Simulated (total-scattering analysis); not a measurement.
# Glassy 67GeO₂–33Li₂O (mol %): neutron diffraction with two isotopes of Ge

600 atoms of glassy 67GeO₂–33Li₂O (mol %) at 300 K were simulated by classical molecular dynamics, Morse and Coulomb pair potential with partial charges (Pedone, Malavasi, Menziani, Cormack and Segre, J. Phys. Chem. B 110, 11780 (2006)). The density is 3.27 g/cm³. All curves are averages over 8.4 ps. How it was made: 600 atoms placed at random at 3.35 g/cm³, melted at 4000 K for 8 ps, cooled at 100 K/ps. So fast a quench leaves no time for crystals. F(Q) was worked out twice from the same atoms, with all Ge as ⁷⁰Ge and as ⁷³Ge.

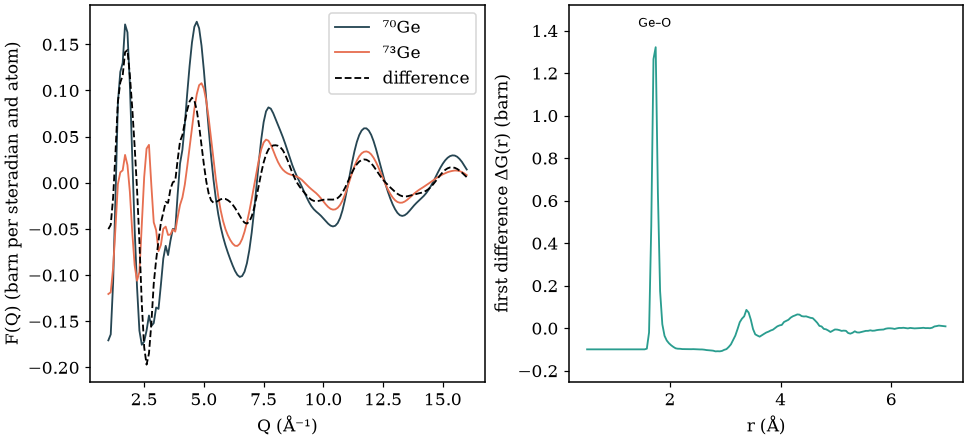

⁷⁰Ge scatters neutrons with a length of 10.00 fm, ⁷³Ge with 5.02 fm. All other atoms scatter as before, so in the difference of the two F(Q) every pair without Ge cancels. The right panel shows the same difference by distance, taken straight from the pair functions: a peak at 1.72 Å for Ge–O.

Cost of the run (LAMMPS, dynamics of 30116 steps in all, Li66Ge67O167, 600 atoms): 92 s of wall time on 1 thread of Arm Neoverse V1, shared host.
